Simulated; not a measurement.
# TlSbTe2: unfolded bands

Aim: the bands of TlSbTe2 unfolded onto the small cell's zone, to see what the superstructure does to them. Spin–orbit coupling is left out of the bands unless a step names it.

Calculated with an electronic-structure code; DFT, LDA, plane-wave PAW, default files, scalar-relativistic.

## 1. Starting point

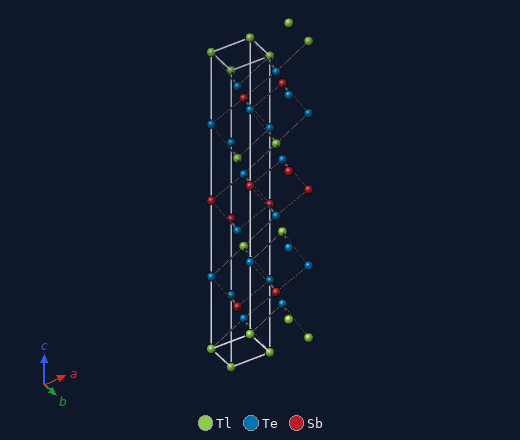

The cell as given, from a free direction (thallium green, tellurium blue, antimony red). 2×1×1 cells are drawn. This picture shows the conventional cell, with its axes. Bonds to atoms that aren't drawn are left out. Some periodic images of atoms are drawn too.

## 2. Effective bands

The supercell folds the bands of 2 small cells together. Projecting each state on the small cell's wave vectors undoes that and gives the initial-state part of what angle-resolved photoemission maps, without matrix elements.

input.yaml

```yaml
crystal:
  lattice:
    - [2.2125, 1.2773874706, 7.7676666667]
    - [-2.2125, 1.2773874706, 7.7676666667]
    - [0.0, -2.5547749412, 7.7676666667]
  atoms:
    - { symbol: Tl, position: [0.0, 0.0, 0.0] }
    - { symbol: Te, position: [0.757, 0.757, 0.757] }
    - { symbol: Te, position: [0.243, 0.243, 0.243] }
    - { symbol: Sb, position: [0.5, 0.5, 0.5] }
kpoints:
  mp_grid: { grid: [6, 6, 6] }
  band_path:
    path:
      - [[0.0, 0.0, 0.0], [0.5, 0.5, 0.5], [0.815304, 0.184696, 0.5]]
      - [[0.5, -0.184696, 0.184696], [0.5, 0.0, 0.0], [0.0, 0.0, 0.0], [0.342348, -0.342348, 0.0]]
      - [[0.657652, 0.0, 0.342348], [0.5, 0.0, 0.5], [0.0, 0.0, 0.0]]
    npoints: 7
scf:
  occupations: { method: fermi_dirac, width: 0.02 }
  n_extra_bands: 10
hamiltonian:
  xc: lda
  pseudopotentials: { kind: paw }
output:
  forces: true
  stress: true
  dos:
    projected: true
    de: 0.05
    e_range: [-30, 12]
    nscf_kmesh: { grid: [10, 10, 10] }
  fatbands: true
  eigenstates:
    kpoints:
      - [0.0, 0.0, 0.0]
      - [-0.043571, -0.045526, -0.085187]
      - [-0.087142, -0.091052, -0.170374]
      - [-0.130713, -0.136578, -0.255561]
      - [-0.174284, -0.182104, -0.340748]
      - [-0.217855, -0.22763, -0.425935]
      # [... 46 more points ...]
      - [-0.34797, -0.45065567, 0.07341233]
      - [-0.435411, -0.49848383, 0.02558417]
    e_range: [-7.0, 6.0]
    unfold: { supercell_matrix: [[1, 1, -2], [1, 0, -2], [0, 1, -2]] }
```

Launch:

```bash
$ dft run input.yaml --threads 4 --pin off --max-ram 10240MiB --backend cpu --events-out ev --progress --plain --runs-dir out
```

Numbers of over 12 decimals in the logs are rounded to 6 here.

What it wrote:

```text
basis.fft_grid_basis auto: the FFT boxes are laid along the combinations [[1, 0, -1], [0, 1, -1], [0, 0, 1]] of the cell's own vectors, 4.425, 4.425 and 8.177 Å long. The dense box has 30×30×60 points. Along the cell's own vectors, as sized, it would have 60×60×60, 4.00 times as many. Of the 12 symmetry operations that the crystal satisfies within crystal.symmetry.tolerance (time reversal apart; of a slab, those that [...]
scf.n_extra_bands = 10 over 30 filled bands (N_el = 60.0): the run solves 40 bands
Engine: dft, aarch64-unknown-linux-gnu
Pseudopotentials: kind: paw
Pseudopotential: Tl, paw, valence charge 13, recommended cutoff 420 eV (normal), Tl.paw
Pseudopotential: Te, paw, valence charge 16, recommended cutoff 420 eV (normal), Te.paw
Pseudopotential: Sb, paw, valence charge 15, recommended cutoff 420 eV (normal), Sb.paw
Functional definition: SPW92
  exchange = slater_x
  correlation = pw_c
Crystal: 4 atoms, lattice volume = 131.719 Å³
Basis set: ecut = 420 eV, 2587 PW (Γ), FFT grids on a1−a3, a2−a3, a3
Bands: 40, of which v1, the nominal top of the filled ones, is band 30 counted from 1 (29 counted from 0)
Symmetry: 12 space group operations
Space group: R-3m (ITA 166), of the structure as read, at distance tolerance 5.1e-5 Å
k-points: 32 of 216
Non-local potential: Tl, projectors of the file, l = 0: 2, l = 1: 2, l = 2: 2, l = 3: 1
Non-local potential: Te, projectors of the file, l = 0: 2, l = 1: 2, l = 2: 2, l = 3: 2
Non-local potential: Sb, projectors of the file, l = 0: 2, l = 1: 2, l = 2: 2, l = 3: 2
PAW form: soft (Blöchl's): semilocal exchange-correlation on the pseudo side does not see the compensation charge
PAW frozen core: Tl, regenerated for the run's functional, and the local potential with it (the file was generated under x = pbe(κ = 0.804, μ = 0.219515), c = pbe(β = 0.066725))
PAW frozen core: Te, regenerated for the run's functional, and the local potential with it (the file was generated under x = pbe(κ = 0.804, μ = 0.219515), c = pbe(β = 0.066725))
PAW frozen core: Sb, regenerated for the run's functional, and the local potential with it (the file was generated under x = pbe(κ = 0.804, μ = 0.219515), c = pbe(β = 0.066725))
PAW one-centre angular grid: Tl, 590 points (default); XC on 64 Gauss nodes
PAW one-centre angular grid: Te, 590 points (default); XC on 64 Gauss nodes
PAW one-centre angular grid: Sb, 590 points (default); XC on 64 Gauss nodes
Initial density: superposition of atomic densities (neutral atoms: chi_scale 0, normalization atom), corrected by the library's trained network
Initial wavefunctions: pseudopotential atomic-orbital guess
Functional: x = slater, c = lda
SCF iter   1: F=—  HF=-31137.526300 eV  |F-HF|=—  |Δ(HF+E_count)|=         —  Δρ=4.99e-3  dr2=1.87e-2  ethr=1.77e-3  ⟨swp⟩=8.7  Hψ=6136  notcnv=0  defer=3
preconditioner: auto → Kerker (q_TF=auto, 2.393 Å⁻¹)  [metal: Δε(μ)=0.044 eV  Ē_g=11.470 eV  σ=0.020 eV  W_gap=0.46  n_scr=28 (ndim 8)  ℏωp=17.7 eV  f_vac=0.019  D(μ)=0.28/eV (n_scr^D=0)]
SCF iter   2: F=—  HF=-31137.516467 eV  |F-HF|=—  |Δ(HF+E_count)|=   9.83e-3  Δρ=2.65e-3  dr2=5.04e-3  ethr=3.11e-5  ⟨swp⟩=2.4  Hψ=2278  notcnv=0  defer=71
SCF iter   3: F=—  HF=-31137.514957 eV  |F-HF|=—  |Δ(HF+E_count)|=   1.51e-3  Δρ=3.98e-4  dr2=2.66e-4  ethr=8.40e-6  ⟨swp⟩=2.2  Hψ=2086  notcnv=0  defer=71
SCF iter   4: F=—  HF=-31137.514874 eV  |F-HF|=—  |Δ(HF+E_count)|=   8.22e-5  Δρ=1.60e-4  dr2=6.07e-5  ethr=4.43e-7  ⟨swp⟩=2.7  Hψ=2196  notcnv=0  defer=71
SCF iter   5: F=—  HF=-31137.514866 eV  |F-HF|=—  |Δ(HF+E_count)|=   8.76e-6  Δρ=4.58e-5  dr2=1.33e-5  ethr=1.01e-7  ⟨swp⟩=1.3  Hψ=1238  notcnv=0  defer=71
SCF iter   6: F=—  HF=-31137.514863 eV  |F-HF|=—  |Δ(HF+E_count)|=   2.59e-6  Δρ=1.23e-5  dr2=1.32e-6  ethr=2.22e-8  ⟨swp⟩=2.0  Hψ=1334  notcnv=0  defer=71
SCF iter   7: F=-31137.514863 eV  HF=-31137.514863 eV  |F-HF|=1.52e-8  |Δ(HF+E_count)|=   2.17e-7  Δρ=3.65e-6  dr2=3.65e-8  ethr=1.67e-10  ⟨swp⟩=10.2  Hψ=6127  notcnv=0
SCF 1 converged in 7 iterations: F = -31137.514863 eV  dr2 = 3.65e-8
  greatest PAW one-centre occupation: 0.999 electrons in one spin orbital (limit 2), on the Te atom at site 2 (counted from 0), in its partial waves of l = 2
NSCF: frozen V_eff on 52 k-points
NSCF: frozen V_eff on 116 k-points
[...]
SCF converged after 7 iterations
Free energy (F): -31137.514863 eV
Harris-Foulkes:  -31137.514863 eV  (|F-HF|=1.52e-8)
Internal energy: -31137.514473 eV  (E = F + TS)
E sigma→0 (E₀):  -31137.514668 eV
Entropy (-TS):   -0.000390 eV (-0.097 meV/atom)
Fermi energy:    8.635472 eV
--- Per-component energies (eV) ---
  E_band       = -732.182046
  E_kinetic    = 902.510628
  E_local      = -5231.243808  (includes V_loc(G=0)·N_el)
  E_nonlocal   = 77.354354
  E_hartree    = 2749.815904
  E_xc         = -614.177611
  E_vxc        = -449.516215  (∫ρ·V_xc dr)
  E_paw        = -23312.159818  (= ΣΔE_a)
  E_vpaw       = -1530.923542  (= ΣTr[D̂ρ^β])
  E_aug_tail   = -0.000339  (compensation charges beyond the density's cutoff)
  E_ewald      = -5711.388367
  E_core_change = 1.774585  (= ΣΔE_core)
  E_smearing   = -0.000390  (= −TS)
  E_closure    = 0.000000  (closes the sum)
  Σ components = -31137.514863   (vs F -31137.514863, Δ=0.00e0)
--- Forces (eV/Å), atoms counted from 1 ---
  atom   1  Tl     0.00000000     0.00000000     0.00000000
  atom   2  Te     0.00000000    -0.00000000     0.29665194
  atom   3  Te    -0.00000000     0.00000000    -0.29665194
  atom   4  Sb    -0.00000000     0.00000000     0.00000000
  max |Σ_I F_I| component: 5.55e-17 eV/Å
--- Stress (GPa, compression-positive) ---
       -2.076116       0.000000       0.000000
        0.000000      -2.076116       0.000000
        0.000000       0.000000      -2.860894
  P = ⅓ Tr σ = -2.3377 GPa (-23.377 kbar)
--- Band table (eV; the first three rows and the last of 32) ---
  k-point 0: bands = [... 26 lower, 6.5065, 7.3260, 7.3260, 8.6343, 8.6597, 9.2491, 9.2491, 12.6572, ... 6 higher]
  k-point 1: bands = [... 26 lower, 6.2312, 7.1543, 7.2982, 7.6876, 9.7827, 9.7881, 10.0541, 12.1827, ... 6 higher]
  k-point 2: bands = [... 26 lower, 5.9831, 6.6549, 6.7869, 7.0261, 9.9326, 10.5007, 10.6425, 12.0921, ... 6 higher]
  k-point 31: bands = [... 26 lower, 7.1674, 7.1846, 7.1846, 7.6189, 9.6013, 9.6013, 9.8191, 11.5678, ... 6 higher]
```

Run time: 16 s. Hardware: 4 threads of Arm Neoverse V1, shared host; peak memory 0.59 GiB.

This step gave:

* free energy: -31137.5149 eV
* energy at zero smearing: -31137.5147 eV
* Fermi energy: 8.635 eV
* symmetry operations: 12
* pressure: -2.338 GPa
* zero of energy: Fermi level
* share of occupied states in no projected shell: 0.0029 of the occupied states in the window
* DOS at the Fermi level: 5.00e-4 states/eV/cell

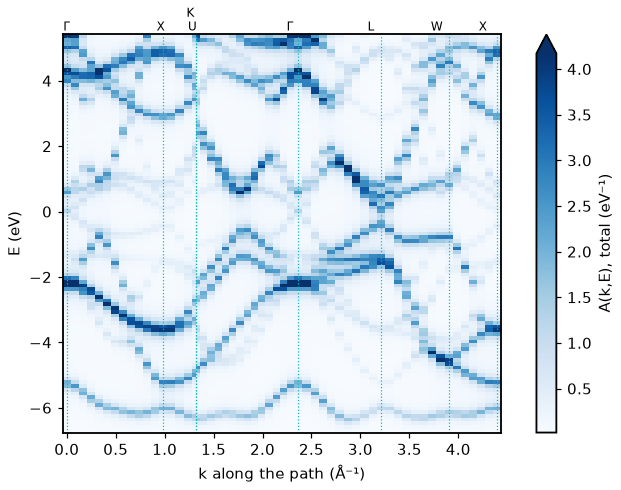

A(k,E), total over k along the path and E. Zero: Fermi level.

The electronic bands at the labelled points (eV, zero at the Fermi level; v1 is the highest filled band, c1 the lowest empty one):

| point | v4 | v3 | v2 | v1 | c1 | c2 | c3 | c4 |
| --- | --- | --- | --- | --- | --- | --- | --- | --- |
| Γ | -2.13 | -1.31 | -1.31 | 0.00 | 0.02 | 0.61 | 0.61 | 4.02 |
| T | -1.47 | -1.45 | -1.45 | -1.02 | 0.97 | 0.97 | 1.18 | 2.93 |
| H2 | -3.65 | -2.59 | -1.75 | -1.56 | 1.43 | 1.48 | 2.65 | 3.47 |
| jump to H0 | -3.65 | -2.59 | -1.75 | -1.56 | 1.43 | 1.48 | 2.65 | 3.47 |
| L | -3.23 | -2.63 | -2.28 | -2.02 | 2.07 | 2.08 | 2.95 | 3.20 |
| Γ | -2.13 | -1.31 | -1.31 | 0.00 | 0.02 | 0.61 | 0.61 | 4.02 |
| S0 | -3.83 | -2.53 | -2.03 | -0.97 | 0.62 | 2.20 | 2.33 | 3.77 |
| jump to S2 | -3.83 | -2.53 | -2.03 | -0.97 | 0.62 | 2.20 | 2.33 | 3.77 |
| F | -3.55 | -1.56 | -1.41 | -0.37 | 0.05 | 0.42 | 0.82 | 2.89 |
| Γ | -2.13 | -1.31 | -1.31 | 0.00 | 0.02 | 0.61 | 0.61 | 4.02 |

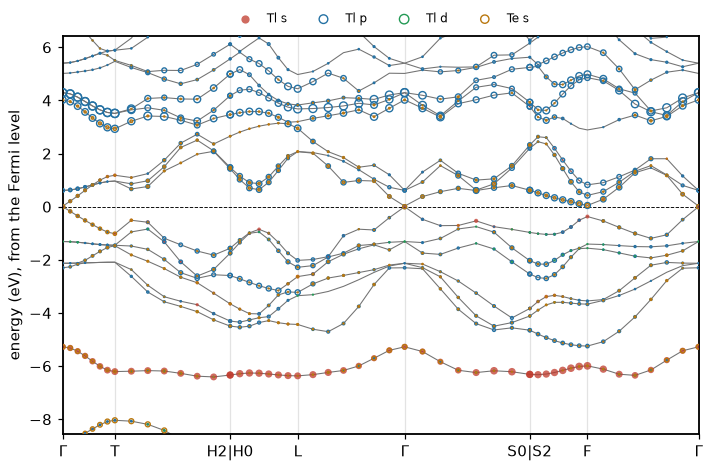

Electronic bands along the path; dots are coloured as in the legend, and their area grows with the weight.

Peaks of A(k,E) at the labelled points: for each region the eleven nearest the zero at most, each over 6 % of that point's highest, and the highest may be left out; weight and spread sum the levels within three half widths or 0.3 eV, so near peaks share levels. Peaks of the spectral function, the first 40 of 64 rows:

| point | weight on | E (eV) | A (1/eV) | weight near the peak | rms spread of levels (eV) |
| --- | --- | --- | --- | --- | --- |
| Γ | total | -5.28 | 2.539 | 0.797 | 0 |
| Γ | total | -2.14 | 5.916 | 2.515 | 0.081 |
| Γ | total | -1.32 | 0.556 | 0.137 | 0 |
| Γ | total | 0.02 | 1.223 | 0.362 | 0.013 |
| Γ | total | 0.62 | 2.669 | 0.825 | 0 |
| Γ | total | 4.02 | 3.108 | 2.235 | 0.13 |
| Γ | total | 4.3 | 4.989 | 2.235 | 0.13 |
| Γ | total | 5.02 | 3.358 | 0.905 | 0 |
| Γ | total | 5.4 | 5.961 | 1.799 | 0 |
| X | total | -6 | 2.067 | 0.631 | 0 |
| X | total | -5.24 | 2.957 | 0.911 | 0 |
| X | total | -3.62 | 4.032 | 1.752 | 0.063 |
| X | total | -1.56 | 0.425 | 0.16 | 0.059 |
| X | total | -0.44 | 0.399 | 0.114 | 0 |
| X | total | 0.08 | 0.425 | 0.113 | 0 |
| X | total | 0.48 | 0.559 | 0.15 | 0 |
| X | total | 0.88 | 0.809 | 0.241 | 0 |
| X | total | 2.92 | 2.869 | 0.897 | 0 |
| X | total | 4.82 | 3.449 | 1.643 | 0.077 |
| X | total | 4.94 | 3.459 | 1.643 | 0.077 |
| U | total | -3.32 | 2.372 | 0.721 | 0 |
| U | total | -2.76 | 2.579 | 0.784 | 0 |
| U | total | -2.16 | 0.81 | 0.201 | 0 |
| U | total | -1.84 | 0.944 | 0.261 | 0 |
| U | total | -1.44 | 0.407 | 0.099 | 0 |
| U | total | 0.94 | 0.4 | 0.113 | 0 |
| U | total | 1.7 | 0.999 | 0.582 | 0.118 |
| U | total | 1.92 | 1.198 | 0.582 | 0.118 |
| U | total | 3.44 | 2.576 | 0.748 | 0 |
| U | total | 3.84 | 2.57 | 0.707 | 0 |
| U | total | 4.18 | 2.404 | 0.679 | 0 |
| K | total | -4.8 | 2.907 | 0.903 | 0 |
| K | total | -3.88 | 0.996 | 0.262 | 0 |
| K | total | -3.58 | 1.242 | 0.347 | 0 |
| K | total | -2.68 | 2.224 | 0.671 | 0 |
| K | total | -2.14 | 2.377 | 0.725 | 0 |
| K | total | -1.02 | 0.293 | 0.08 | 0 |
| K | total | 0.52 | 0.444 | 0.132 | 0 |
| K | total | 2.38 | 2.482 | 1.328 | 0.149 |
| K | total | 2.66 | 2.248 | 1.328 | 0.149 |

The DOS has structure finer than the step of the table below, so its rows give means over 2.5 eV, whole bins alone (the curve runs from -30.0 to 5.53 eV). Peaks (eV: height): total -29.57: 100, -11.18: 45.4; Tl 5d -11.18: 43.7; Te 5p -6.28: 2.59, -3.67: 1.77, -1.88: 2.88, -0.97: 3.03; Te 5s -11.78: 1.92, -11.57: 3.33, -10.68: 2.86, -9.38: 0.506; Sb 5p -6.28: 0.345, -3.38: 1.21, 0.93: 1.93, 3.83: 0.420.

DOS against E, zero at the Fermi level; means over each step; 7 of 9 lines; values in states/eV/cell:

```
E (eV)  total    Tl 5d   Te 5p   Te 5s   Sb 5p    Sb 5s   Tl 6s
 -15.0      0        0       0       0       0        0       0
 -12.5   2.57     1.53  0.0306   0.732  0.0641    0.125  0.0188
 -10.0   3.62     2.45  0.0993   0.544  0.0442    0.421  0.0156
  -7.5  0.521  0.00243   0.114  0.0616  0.0130    0.109   0.212
  -5.0   1.43  0.00390   0.598  0.0528   0.340   0.0180   0.329
  -2.5   3.00  0.00886    1.93  0.0472   0.589   0.0480  0.0900
   0.0   1.95  0.00386   0.844  0.0788   0.506   0.0608  0.0922
   2.5   2.27  0.00224   0.615  0.0554   0.595  0.00995  0.0357
```

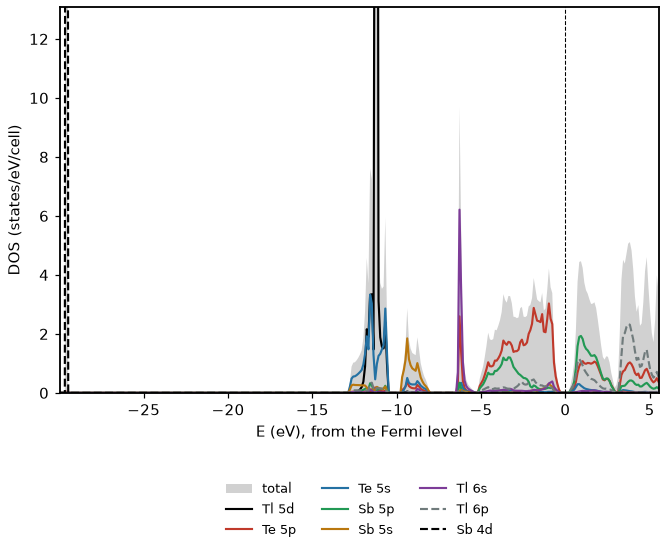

DOS against E. The peaks of deep states run off the scale.

Sums over each group's atoms; a table of it gives point samples, which can step over narrow peaks. The DOS of the group by E, zero at the Fermi level; 7 of 8 lines; values in states/eV:

| E (eV) | Tl1: Tl 5d | Te2: Te 5p | Te2: Te 5s | Sb4: Sb 5p | Sb4: Sb 5s | Tl1: Tl 6s | Tl1: Tl 6p |
| --- | --- | --- | --- | --- | --- | --- | --- |
| -10 | 0 | 0 | 0 | 0 | 0 | 0 | 0 |
| -5 | 9.6e-4 | 0.299 | 0.00716 | 0.196 | 0.00262 | 0.0185 | 0.0769 |
| 0 | 0 | 8.1e-4 | 0.00102 | 0.00205 | 8.3e-5 | 1.6e-4 | 0.00241 |
| 5 | 2.3e-4 | 0.577 | 0.0171 | 0.234 | 0.00453 | 0.00182 | 0.929 |

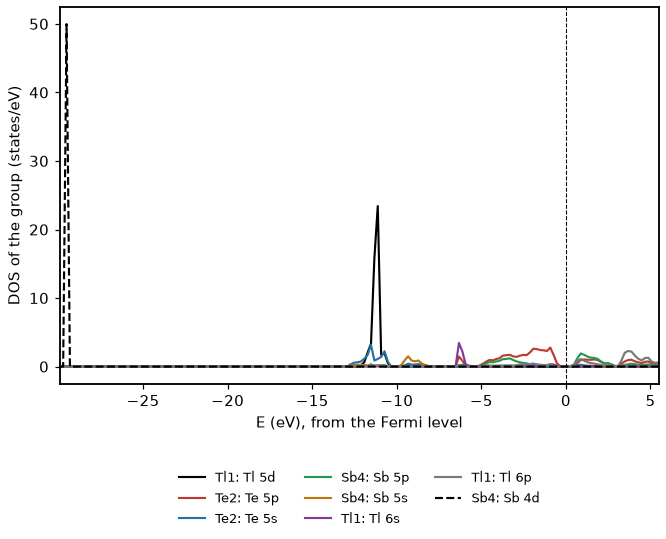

DOS of the group against E.

Simulated valence spectra by photon energy, shown to 13 eV, since a deeper line would dwarf them at some energies; the 100 % can be that line's tail at the edge; this run's widths, added to any smearing of the DOS itself: Gaussian 0.15 eV, Lorentzian 0.1 eV. Table of intensity by binding energy, zero at the Fermi level; values in % of the maximum within 13 eV:

```csv
binding energy (eV),21.2 eV,40.8 eV,400 eV,1486.7 eV,5950 eV
-1,0.627,0.00866,0.0755,0.0240,0.0280
0,2.15,0.0203,0.237,0.0708,0.0864
1,93.6,0.688,9.85,2.83,3.52
2,91.1,0.671,8.49,2.49,2.95
3,73.0,0.523,7.05,2.04,2.37
4,62.2,0.456,5.98,1.75,2.02
5,18.4,0.147,1.78,0.529,0.629
6,18.1,0.147,4.15,1.20,2.13
7,1.05,0.0428,0.263,0.0972,0.137
8,0.899,0.0764,0.612,0.195,0.280
9,6.80,0.338,6.27,1.64,2.61
10,0.464,0.472,1.00,0.588,0.672
11,-,24.4,31.0,25.8,27.0
12,-,3.01,9.80,4.50,5.66
```

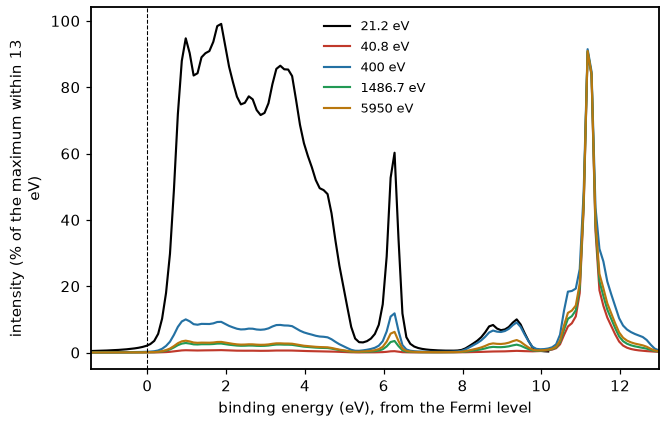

Intensity, plotted against binding energy.

Maxima picked by a test of local sharpness, so broad peaks and shoulders can be missing; peaks within 0.45 eV of a curve's cut are left out. Valence peaks, by row:

```
photon energy (eV)  binding energy (eV)  height (% of the maximum within 13 eV)  main shell  its share (%)
              21.2                 9.35                                   10.01       Te 5p          89.25
              21.2                 8.75                                   8.496       Te 5p           84.9
              21.2                 6.25                                   63.39       Te 5p          74.07
              21.2                  3.6                                   85.42       Te 5p          65.88
              21.2                 3.35                                   86.64       Te 5p          65.78
              21.2                  2.6                                   77.56       Te 5p          75.56
              21.2                 1.85                                     100       Te 5p          88.14
              21.2                    1                                   94.91       Te 5p          91.33
              40.8                 11.2                                     100       Tl 5d          99.82
               400                 11.2                                     100       Tl 5d          92.94
               400                 10.7                                   18.92       Te 5s          53.42
               400                 9.35                                   9.085       Sb 5s          65.96
               400                 8.75                                   6.648       Sb 5s          57.52
               400                 6.25                                   12.55       Tl 6s          51.21
               400                 3.35                                    8.35       Te 5p          59.11
               400                 1.85                                   9.341       Te 5p          81.71
               400                 0.95                                   10.01       Te 5p          74.81
              1487                 11.2                                     100       Tl 5d          98.31
              5950                 11.2                                     100       Tl 5d          97.14
              5950                 6.25                                   6.619       Tl 6s          68.03
```

Sums over each group's atoms; left-over states aren't shared out by site. Site centres, by row:

```
group  element  shell  occupied states  centre of occupied part (eV)  centre up to the window's top (eV)
  Tl1       Tl     6s            1.857                        -5.361                              -4.882
  Tl1       Tl     6p            1.312                        -4.668                               1.472
  Tl1       Tl     5d            9.989                        -11.19                              -11.18
  Te2       Te     5s             3.62                        -10.56                              -9.441
  Te2       Te     5p            8.419                        -2.986                              -1.346
  Sb4       Sb     5s            1.948                        -8.543                              -8.292
  Sb4       Sb     5p            2.737                        -4.176                             -0.8981
  Sb4       Sb     4d            9.999                        -29.59                              -29.59
```

[end of part 1 of 2]

[Logs are printed without paths, hosts, clocks, repeated set-up lines and the standing remarks that a program may print on its own settings, such as how far it seeks lower states.]

[Hosts, paths, dates, database ids (printed as entryN), source tags and the programs' standing remarks are cut or masked in the printed files.]

[Maps of the electrostatic potential energy from the program leave out the sawtooth potential of an applied field or a dipole correction, so their vacuum need not be flat; work functions include it.]
